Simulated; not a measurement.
**The self-interstitial H_i (4-fold void) in MgH2 (P4_2/mnm) at charge +1**

How does the lattice of MgH2 (P4_2/mnm) respond to H_i (4-fold void) at charge +1, and which states lie at the filling edge? The model is a cell of 72 host atoms with 1 H put in.

Main program and level: unnamed code; plane-wave PAW DFT, r2SCAN; relaxation and single points of a defect supercell at fixed charge in a uniform background.

### Step 1. Starting point

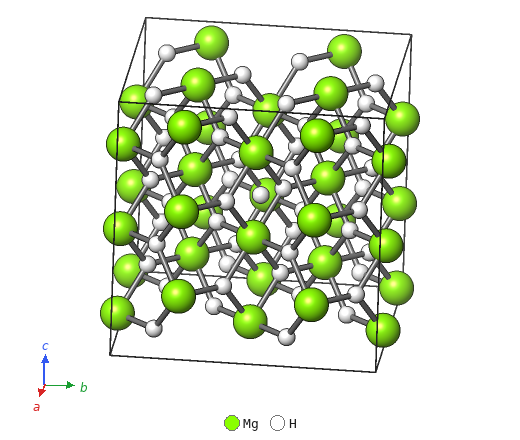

Start, viewed slightly off an axis; magnesium green, hydrogen white. Some periodic images of atoms are drawn too.

The cell holds 73 atoms: 24 Mg and 49 H. Its edges and angles: a = 8.970 Å, b = 8.970 Å, c = 8.990 Å, α = 90.0°, β = 90.0°, γ = 90.0°. It derives from MgH2 (space group P4_2/mnm). Nearest the centre at fractional (0.250, 0.000, 0.750): H73 at 0.00 Å, H16 at 1.79 Å, H33 at 1.79 Å, H17 at 1.79 Å, H36 at 1.79 Å, Mg14 at 2.36 Å, Mg13 at 2.36 Å, Mg50 at 2.36 Å. The cell carries charge +1.

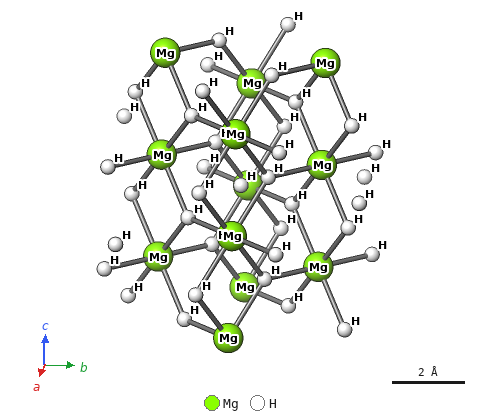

The atoms within 5 Å of the centre. Bonds to atoms that aren't drawn are left out.

Coordinates:

```xyz
73
Lattice="8.9700 0.0000 0.0000 0.0000 8.9700 0.0000 0.0000 0.0000 8.9896" Properties=species:S:1:pos:R:3 pbc="T T T"
Mg    2.2425    2.2425    1.4983
Mg    0.0000    0.0000    0.0000
H     3.1188    3.1188    0.0000
H     3.6087    0.8763    1.4983
H     1.3662    1.3662    0.0000
H     0.8763    3.6087    1.4983
Mg    2.2425    2.2425    4.4948
Mg    0.0000    0.0000    2.9965
H     3.1188    3.1188    2.9965
H     3.6087    0.8763    4.4948
H     1.3662    1.3662    2.9965
H     0.8763    3.6087    4.4948
Mg    2.2425    2.2425    7.4914
Mg    0.0000    0.0000    5.9931
H     3.1188    3.1188    5.9931
H     3.6087    0.8763    7.4914
H     1.3662    1.3662    5.9931
H     0.8763    3.6087    7.4914
Mg    2.2425    6.7275    1.4983
Mg    0.0000    4.4850    0.0000
H     3.1188    7.6038    0.0000
H     3.6087    5.3613    1.4983
H     1.3662    5.8512    0.0000
H     0.8763    8.0937    1.4983
Mg    2.2425    6.7275    4.4948
Mg    0.0000    4.4850    2.9965
H     3.1188    7.6038    2.9965
H     3.6087    5.3613    4.4948
H     1.3662    5.8512    2.9965
H     0.8763    8.0937    4.4948
Mg    2.2425    6.7275    7.4914
Mg    0.0000    4.4850    5.9931
H     3.1188    7.6038    5.9931
H     3.6087    5.3613    7.4914
H     1.3662    5.8512    5.9931
H     0.8763    8.0937    7.4914
Mg    6.7275    2.2425    1.4983
Mg    4.4850    0.0000    0.0000
H     7.6038    3.1188    0.0000
H     8.0937    0.8763    1.4983
H     5.8512    1.3662    0.0000
H     5.3613    3.6087    1.4983
Mg    6.7275    2.2425    4.4948
Mg    4.4850    0.0000    2.9965
H     7.6038    3.1188    2.9965
H     8.0937    0.8763    4.4948
H     5.8512    1.3662    2.9965
H     5.3613    3.6087    4.4948
Mg    6.7275    2.2425    7.4914
Mg    4.4850    0.0000    5.9931
H     7.6038    3.1188    5.9931
H     8.0937    0.8763    7.4914
H     5.8512    1.3662    5.9931
H     5.3613    3.6087    7.4914
Mg    6.7275    6.7275    1.4983
Mg    4.4850    4.4850    0.0000
H     7.6038    7.6038    0.0000
H     8.0937    5.3613    1.4983
H     5.8512    5.8512    0.0000
H     5.3613    8.0937    1.4983
Mg    6.7275    6.7275    4.4948
Mg    4.4850    4.4850    2.9965
H     7.6038    7.6038    2.9965
H     8.0937    5.3613    4.4948
H     5.8512    5.8512    2.9965
H     5.3613    8.0937    4.4948
Mg    6.7275    6.7275    7.4914
Mg    4.4850    4.4850    5.9931
H     7.6038    7.6038    5.9931
H     8.0937    5.3613    7.4914
H     5.8512    5.8512    5.9931
H     5.3613    8.0937    7.4914
H     2.2425    0.0000    6.7422
```

The host's dielectric constants go in as inputs: (4.16, 4.16, 4.21) for the electrons alone, (11.89, 11.89, 8.50) with the ions, from a response run on this crystal (DFPT, PBEsol) at that run's own cell.

The cell's shortest repeat is 9.0 Å.

### Step 2. Relaxation, r2SCAN

Random displacements of about 0.05 Å break the site symmetry at the start, so that the relaxation can reach a distorted minimum if there is one. Forces are taken at the zone centre alone. The cell holds 1 electron fewer than the neutral one, with a uniform background that keeps it neutral on the whole.

File qp1.relax_smeared/input.yaml:

```yaml
crystal:
  lattice:
    - [4.48500494, 0.0, 0.0]
    - [0.0, 4.48500494, 0.0]
    - [0.0, 0.0, 2.99654123]
  atoms:
    - { symbol: Mg, position: [0.5, 0.5, 0.5] }
    - { symbol: Mg, position: [0.0, 0.0, 0.0] }
    - { symbol: H, position: [0.69539218, 0.69539218, 0.0] }
    - { symbol: H, position: [0.80460782, 0.19539218, 0.5] }
    - { symbol: H, position: [0.30460782, 0.30460782, 0.0] }
    - { symbol: H, position: [0.19539218, 0.80460782, 0.5] }
  supercell: [2, 2, 3]
  defects: [{ interstitial: { symbol: H, position: [0.25, 0.0, 0.75] } }]
total_charge: 1
basis:
  ecutwfc: 500
  xc_grid: 2
hamiltonian:
  xc: r2scan
kpoints:
  mp_grid: { grid: [1, 1, 1] }
scf:
  occupations: { method: fermi_dirac, width: 0.01 }
  max_iter: 100
output:
  forces: true
  charged_corrections: { epsilon: [4.16, 4.16, 4.21], static_epsilon: [11.89, 11.89, 8.5] }
relax:
  f_tol: 0.01
  max_steps: 80
  random_displacement: { amplitude: 0.05, seed: 7 }
checkpoint:
  write: "../qp1.relax_smeared.run"
  compress: false
  write_wavefunctions: true
  write_every: 100000
```

On the command line:

```sh
> dft run input.yaml --threads 4 --pin off --max-ram 7536MiB --backend cpu --events-out ev --progress --plain --runs-dir out
```

Numbers of over 12 decimals in the logs are rounded to 6 here.

Log:

```text
[... repeated set-up lines and file paths are left out, and long positions are rounded to six places ...]
Engine: dft, x86_64-unknown-linux-gnu
Pseudopotentials: kind: paw
Pseudopotential: Mg, paw, valence charge 10, recommended cutoff 500 eV (meta_gga), Mg.paw
Pseudopotential: H, paw, valence charge 1, recommended cutoff 500 eV (meta_gga), H.paw
Functional definition: r2SCAN
  parameter k0 = 0.174
  parameter k1 = 0.065
  parameter a1 = 4.9479
  exchange = r2scan_x(k0 = k0, k1 = k1, a1 = a1)
  correlation = r2scan_c
Crystal: 73 atoms, lattice volume = 723.315 Å³
Basis set: ecut = 500 eV, 18333 PW (Γ), exchange–correlation on 144×144×144 points (8 copies of the dense FFT grid, shifted against one another)
Bands: 217, of which v1, the nominal top of the filled ones, is band 144 counted from 1 (143 counted from 0)
Symmetry: 1 space group operations
k-points: 1
Non-local potential: Mg, projectors of the file, l = 0: 3, l = 1: 2, l = 2: 1
Non-local potential: H, projectors of the file, l = 0: 2, l = 1: 1
PAW form: soft (Blöchl's): semilocal exchange-correlation on the pseudo side does not see the compensation charge
PAW frozen core: Mg, regenerated for the run's functional (the file was generated under x = pbe(κ = 0.804, μ = 0.219515), c = pbe(β = 0.066725))
PAW one-centre angular grid: Mg, 302 points (default); XC on 224 Gauss nodes
PAW one-centre angular grid: H, 302 points (default); XC on 160 Gauss nodes
Initial density: superposition of atomic densities (neutral atoms scaled as one to the charged cell's electrons: chi_scale 0, normalization atom), corrected by the library's trained network
Initial wavefunctions: pseudopotential atomic-orbital guess
Functional: x = r2scan, c = r2scan; τ floored in thin density (d = 2e-4 eV/Å³)
SCF iter   1: F=—  HF=-47033.659887 eV  |F-HF|=—  |Δ(HF+E_count)|=         —  Δρ=1.63e-2  dr2=2.04e0  dr2_τ=1.08e-1  ethr=1.77e-3  ⟨swp⟩=6.0  Hψ=885  notcnv=0  defer=20
preconditioner: auto → Resta (q_TF=auto, 2.340 Å⁻¹)  ε∞=2.6  [insulator: Δε(μ)=2.735 eV  Ē_g=10.855 eV  σ=0.010 eV  W_gap=1.00  n_scr=170 (ndim 8)  ℏωp=13.5 eV  f_vac=0.000  D(μ)=0.00/eV (n_scr^D=0)  ε∞_Penn≈2.6]
SCF iter   2: F=—  HF=-47033.420012 eV  |F-HF|=—  |Δ(HF+E_count)|=   2.40e-1  Δρ=6.86e-3  dr2=3.62e-1  dr2_τ=4.11e-3  ethr=7.10e-4  ⟨swp⟩=2.0  Hψ=303  notcnv=0  defer=68
SCF iter   3: F=—  HF=-47033.356144 eV  |F-HF|=—  |Δ(HF+E_count)|=   6.39e-2  Δρ=1.56e-3  dr2=1.91e-2  dr2_τ=3.50e-4  ethr=1.26e-4  ⟨swp⟩=3.0  Hψ=207  notcnv=0  defer=68
SCF iter   4: F=—  HF=-47033.360910 eV  |F-HF|=—  |Δ(HF+E_count)|=   4.77e-3  Δρ=3.39e-4  dr2=8.31e-4  dr2_τ=1.90e-5  ethr=6.62e-6  ⟨swp⟩=5.0  Hψ=307  notcnv=0  defer=67
SCF iter   5: F=—  HF=-47033.361766 eV  |F-HF|=—  |Δ(HF+E_count)|=   8.56e-4  Δρ=7.40e-5  dr2=4.36e-5  dr2_τ=1.21e-6  ethr=2.88e-7  ⟨swp⟩=2.0  Hψ=204  notcnv=0  defer=67
SCF iter   6: F=-47033.361801 eV  HF=-47033.361799 eV  |F-HF|=2.12e-6  |Δ(HF+E_count)|=   3.36e-5  Δρ=1.93e-5  dr2=2.11e-6  dr2_τ=4.91e-8  ethr=8.68e-10  ⟨swp⟩=3.0  Hψ=691  notcnv=0
SCF 1 converged in 6 iterations: F = -47033.361801 eV  dr2 = 2.11e-6
  greatest PAW one-centre occupation: 1.000 electrons in one spin orbital (limit 2), on the Mg atom at site 12 (counted from 0), in its partial waves of l = 0
relax step   1: F+E_penalty+E_count = -47033.36180146 eV  Δ(F+E_penalty+E_count) = +0.000e0 eV  max|allowed force component| = 1.062e0 eV/Å  Δτ_max = 0.0000 Å  (6 SCF iters, dr2 threshold 2.50e-6 eV, accepted)
[... the SCF cycles and remarks between the steps are left out from here to the last step ...]
relax step   2: F+E_penalty+E_count = -47034.51146454 eV  Δ(F+E_penalty+E_count) = -1.150e0 eV  max|allowed force component| = 7.084e-1 eV/Å  Δτ_max = 0.1950 Å  (5 SCF iters, dr2 threshold 7.04e-5 eV, accepted)
relax step   3: F+E_penalty+E_count = -47035.08954239 eV  Δ(F+E_penalty+E_count) = -5.781e-1 eV  max|allowed force component| = 1.239e0 eV/Å  Δτ_max = 0.1950 Å  (5 SCF iters, dr2 threshold 3.14e-5 eV, accepted)
relax step   4: F+E_penalty+E_count = -47035.62304128 eV  Δ(F+E_penalty+E_count) = -5.335e-1 eV  max|allowed force component| = 7.321e-1 eV/Å  Δτ_max = 0.1952 Å  (5 SCF iters, dr2 threshold 1.00e-4 eV, accepted)
relax step   5: F+E_penalty+E_count = -47035.85578507 eV  Δ(F+E_penalty+E_count) = -2.327e-1 eV  max|allowed force component| = 2.230e0 eV/Å  Δτ_max = 0.1973 Å  (5 SCF iters, dr2 threshold 1.00e-4 eV, accepted)
relax step   6: F+E_penalty+E_count = -47036.13260148 eV  Δ(F+E_penalty+E_count) = -2.768e-1 eV  max|allowed force component| = 2.743e-1 eV/Å  Δτ_max = 0.1930 Å  (5 SCF iters, dr2 threshold 1.00e-4 eV, accepted)
relax step   7: F+E_penalty+E_count = -47036.19958368 eV  Δ(F+E_penalty+E_count) = -6.698e-2 eV  max|allowed force component| = 1.072e-1 eV/Å  Δτ_max = 0.0838 Å  (5 SCF iters, dr2 threshold 4.70e-6 eV, accepted)
relax step   8: F+E_penalty+E_count = -47036.23643053 eV  Δ(F+E_penalty+E_count) = -3.685e-2 eV  max|allowed force component| = 2.853e-1 eV/Å  Δτ_max = 0.1725 Å  (6 SCF iters, dr2 threshold 7.18e-7 eV, accepted)
relax step   9: F+E_penalty+E_count = -47036.25515043 eV  Δ(F+E_penalty+E_count) = -1.872e-2 eV  max|allowed force component| = 9.972e-1 eV/Å  Δτ_max = 0.1953 Å  (5 SCF iters, dr2 threshold 1.24e-5 eV, accepted)
relax step  10: F+E_penalty+E_count = -47036.32103224 eV  Δ(F+E_penalty+E_count) = -6.588e-2 eV  max|allowed force component| = 1.877e-1 eV/Å  Δτ_max = 0.2000 Å  (5 SCF iters, dr2 threshold 1.00e-4 eV, accepted)
relax step  11: F+E_penalty+E_count = -47036.34800378 eV  Δ(F+E_penalty+E_count) = -2.697e-2 eV  max|allowed force component| = 1.405e-1 eV/Å  Δτ_max = 0.2000 Å  (5 SCF iters, dr2 threshold 2.20e-6 eV, accepted)
relax step  12: F+E_penalty+E_count = -47036.35046068 eV  Δ(F+E_penalty+E_count) = -2.457e-3 eV  max|allowed force component| = 3.102e-2 eV/Å  Δτ_max = 0.0379 Å  (4 SCF iters, dr2 threshold 1.23e-6 eV, accepted)
relax step  13: F+E_penalty+E_count = -47036.35063403 eV  Δ(F+E_penalty+E_count) = -1.734e-4 eV  max|allowed force component| = 1.130e-2 eV/Å  Δτ_max = 0.0084 Å  (4 SCF iters, accepted)
SCF iter   1: F=—  HF=-47036.350284 eV  |F-HF|=—  |Δ(HF+E_count)|=         —  Δρ=9.54e-5  dr2=4.36e-5  dr2_τ=1.21e-5  ethr=1.19e-7  ⟨swp⟩=4.0  Hψ=406  notcnv=0  defer=69
SCF iter   2: F=—  HF=-47036.350652 eV  |F-HF|=—  |Δ(HF+E_count)|=   3.68e-4  Δρ=4.68e-5  dr2=1.03e-5  dr2_τ=4.46e-7  ethr=1.51e-8  ⟨swp⟩=2.0  Hψ=251  notcnv=0  defer=69
SCF iter   3: F=—  HF=-47036.350652 eV  |F-HF|=—  |Δ(HF+E_count)|=   2.75e-8  Δρ=4.03e-6  dr2=1.21e-7  dr2_τ=3.70e-9  ethr=3.58e-9  ⟨swp⟩=2.0  Hψ=193  notcnv=0  defer=69
SCF iter   4: F=-47036.350652 eV  HF=-47036.350652 eV  |F-HF|=3.24e-9  |Δ(HF+E_count)|=   5.92e-8  Δρ=8.00e-7  dr2=5.44e-9  dr2_τ=1.80e-10  ethr=3.47e-11  ⟨swp⟩=4.0  Hψ=529  notcnv=0
SCF 14 converged in 4 iterations: F = -47036.350652 eV  dr2 = 5.44e-9
relax step  14: F+E_penalty+E_count = -47036.35065178 eV  Δ(F+E_penalty+E_count) = -1.775e-5 eV  max|allowed force component| = 9.999e-4 eV/Å  Δτ_max = 0.0026 Å  (4 SCF iters, accepted)
NSCF: frozen V_eff on 1 k-points
the band table was solved once a step of the walk had ended and its energy, with any forces and stress, was formed, with the checks that follow a solve (987 applications of the Hamiltonian). They found nothing against the state; [...]
iter 1 solved again at ethr=1.89e-12 eV; its pass at ethr=3.10e-3 eV (dr2=5.44e-9 eV) is discarded
SCF iter   1: F=—  HF=-47036.350652 eV  |F-HF|=—  |Δ(HF+E_count)|=         —  Δρ=8.00e-7  dr2=5.44e-9  dr2_τ=1.80e-10  ethr=1.89e-12  ⟨swp⟩=2.0  Hψ=605  notcnv=0
SCF iter   2: F=-47036.350652 eV  HF=-47036.350652 eV  |F-HF|=1.30e-9  |Δ(HF+E_count)|=   2.44e-9  Δρ=4.97e-7  dr2=2.16e-9  dr2_τ=3.48e-11  ethr=1.89e-12  ⟨swp⟩=2.0  Hψ=365  notcnv=0
SCF 15 converged in 2 iterations: F = -47036.350652 eV  dr2 = 2.16e-9
NSCF: frozen V_eff on 1 k-points
the band table was solved once a step of the walk had ended and its energy, with any forces and stress, was formed, with the checks that follow a solve (706 applications of the Hamiltonian). They found nothing against the state; [...]
SCF converged after 2 iterations
Free energy (F): -47036.350652 eV
Harris-Foulkes:  -47036.350652 eV  (|F-HF|=1.30e-9)
Internal energy: -47036.350652 eV  (E = F + TS)
E sigma→0 (E₀):  -47036.350652 eV
Fermi energy:    3.956057 eV
--- Per-component energies (eV) ---
  E_band       = -9347.717179
  E_kinetic    = 2512.249666
  E_local      = -41329.860558  (includes V_loc(G=0)·N_el)
  E_nonlocal   = 2363.157876
  E_hartree    = 14835.343538
  E_xc         = -1111.157372
  E_vxc        = -1577.765689  (∫ρ·V_xc dr)
  E_paw        = -7135.233017  (= ΣΔE_a)
  E_vpaw       = -1071.854970  (= ΣTr[D̂ρ^β])
  E_aug_tail   = -0.023245  (compensation charges beyond the density's cutoff)
  E_vtau       = 85.692616  (kinetic-family band-sum trace: ∫τ·v_τ [+ j·A + Jᵃ·Aᵃ] dr)
  E_ewald      = -17170.198545
  E_core_change = -0.628996  (= ΣΔE_core)
  E_smearing   = -0.000000  (= −TS)
  E_closure    = 0.000000  (closes the sum)
  E_deformation_potential = 10.186137  (in the stress; not in F)
  Σ components = -47036.350652   (vs F -47036.350652, Δ=0.00e0)
--- Forces (eV/Å), atoms counted from 1 ---
  atom   1  Mg     0.00027593    -0.00013675    -0.00045175
  atom   2  Mg     0.00030644     0.00019865    -0.00026208
  [... 2 atoms left out ...]
  atom   5  H     -0.00002511    -0.00012403     0.00004417
  [... 7 atoms left out ...]
  atom  13  Mg     0.00008911    -0.00028347    -0.00002508
  atom  14  Mg     0.00037768     0.00012310     0.00028877
  [... 1 atom left out ...]
  atom  16  H     -0.00021323    -0.00052615     0.00004766
  atom  17  H     -0.00004702    -0.00013994    -0.00019828
  [... 13 atoms left out ...]
  atom  31  Mg     0.00026133     0.00033669    -0.00020288
  [... 1 atom left out ...]
  atom  33  H     -0.00009929    -0.00023159    -0.00022298
  [... 2 atoms left out ...]
  atom  36  H      0.00021691    -0.00025228     0.00000237
  [... 13 atoms left out ...]
  atom  50  Mg    -0.00028627     0.00042543     0.00009430
  [... 22 atoms left out ...]
  atom  73  H      0.00110344     0.00087982     0.00001240
  max |Σ_I F_I| component: 7.48e-3 eV/Å
--- Charged-cell corrections in eV (Makov–Payne, q = +1.000 e, ε = [11.890, 11.890, 8.500]) ---
  F (periodic)     = -47036.350652  (uncorrected; the corrections below are reported, never added to it)
  E_corr1          = +0.211915  (monopole, q²α_M/2ε̄L, of the cell on which ε is isotropic)
  F Makov-Payne    = -47036.138737  (F + E_corr1; no measured alignment; for a localised charge, not one spread in a band: unchecked)
  no potential alignment in this run, which stands beside a crystal: run the host's input off dft write-host-input, and read the two finished runs by dft place-levels (neither reads a slab, a wire or a sheet, whose cell leaves a vacuum)
--- Band table (eV) ---
  k-point 0: bands = ["-74.8978", "-74.8974", "-74.8040", "-74.5912", [... 209 left out ...] "14.5326", "14.5794", "14.6328", "14.6445"]
--- Relaxed structure (14 steps of the walk, 14 accepted, 0 SCFs on fresh bases) ---
  F+E_penalty+E_count = -47036.35065178 eV   max|allowed force component| = 9.999e-4 eV/Å
  atoms:
    - { symbol: Mg, position: [0.250981, 0.245561, 0.164010] }
    - { symbol: Mg, position: [-0.002221, -0.001486, -0.001202] }
    [... 2 atoms left out ...]
    - { symbol: H, position: [0.153703, 0.150896, -0.007787] }
    [... 7 atoms left out ...]
    - { symbol: Mg, position: [0.220669, 0.275931, 0.832261] }
    - { symbol: Mg, position: [-0.002223, -0.001479, 0.665686] }
    [... 1 atom left out ...]
    - { symbol: H, position: [0.423580, 0.132618, 0.832243] }
    - { symbol: H, position: [0.153703, 0.150899, 0.672301] }
    [... 13 atoms left out ...]
    - { symbol: Mg, position: [0.246324, 0.746728, 0.832247] }
    [... 1 atom left out ...]
    - { symbol: H, position: [0.348379, 0.851225, 0.668898] }
    [... 2 atoms left out ...]
    - { symbol: H, position: [0.095769, 0.901316, 0.832243] }
    [... 13 atoms left out ...]
    - { symbol: Mg, position: [0.520071, -0.023533, 0.649318] }
    [... 22 atoms left out ...]
    - { symbol: H, position: [0.363686, 0.072739, 0.832243] }
```

Wall time 66 s (4 threads of Intel Xeon Platinum 8375C at 2.90GHz (Ice Lake), shared host); peak memory 1.3 GiB; 4 min of CPU time.

Relaxation path:

```
step  energy less that of the first step (eV)  largest force component (eV/Å)
   1                                   0.0000                          1.0615
   2                                  -1.1497                          0.7084
   3                                  -1.7277                          1.2391
   4                                  -2.2612                          0.7321
   5                                  -2.4940                          2.2304
   6                                  -2.7708                          0.2743
   7                                  -2.8378                          0.1072
   8                                  -2.8746                          0.2853
   9                                  -2.8933                          0.9972
  10                                  -2.9592                          0.1877
  11                                  -2.9862                          0.1405
  12                                  -2.9887                          0.0310
  13                                  -2.9888                          0.0113
  14                                  -2.9889                          0.0010
```

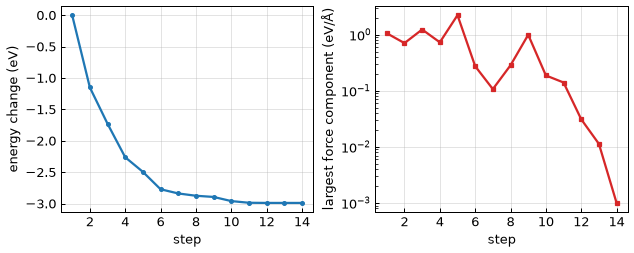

Energy and largest force along the relaxation.

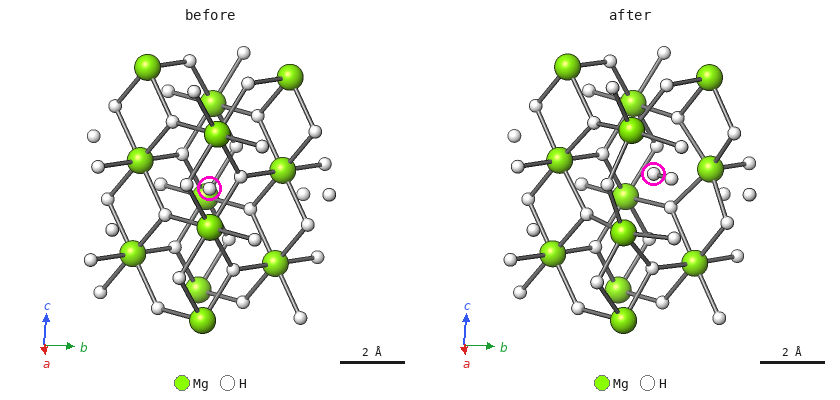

Before and after: the atoms that start within 5 Å of the centre. H73, which moves most, is ringed if it is among them. Bonds to atoms that aren't drawn are left out.

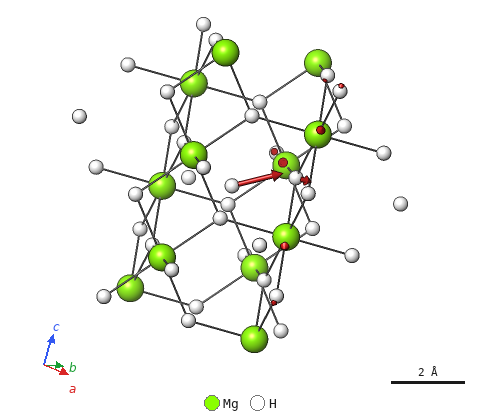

Displacements in the relaxation from the typed sites near the centre, scaled, the mean shift taken out; the longest in the cell stands for 1.42 Å. Bonds to atoms that aren't drawn are left out.

The atoms that moved most (Å, from the sites as typed, ahead of the random displacement, the mean shift of all atoms taken out):

```
atom      dx      dy      dz  length
 H73   1.017   0.655   0.739   1.418
 H16   0.188   0.316  -0.010   0.368
Mg13  -0.266   0.235  -0.010   0.355
Mg50   0.178  -0.208  -0.156   0.315
Mg38   0.177  -0.208   0.136   0.305
 H18  -0.155   0.125  -0.010   0.199
 H66   0.041  -0.072  -0.141   0.163
 H60   0.041  -0.072   0.120   0.146
```

The largest force component ends at 0.0010 eV/Å, within the tolerance of 0.01 eV/Å. The energy fell by 2.99 eV, counted from the randomly displaced start.

Neighbours of H73 at the end:

```csv
atom,distance (Å)
H16,0.760
Mg13,2.229
Mg38,2.327
Mg50,2.328
H17,2.471
H5,2.471
H33,2.475
H21,2.475
```

Among the atoms that came to bonding distance: H16–H73 0.76 Å (from 1.79).

[end of part 1 of 2]

[Logs are printed without paths, hosts, clocks, repeated set-up lines and the standing remarks that a program may print on its own settings, such as how far it seeks lower states.]

[Hosts, paths, dates, database ids (printed as entryN), source tags and the programs' standing remarks are cut or masked in the printed files.]

[A defect's name tells the site on which it was built; relaxed atoms can leave that site.]

[For some hosts the program warned that the k-mesh of the response run may be too coarse for force constants and the static dielectric constant; such warnings are not shown here.]
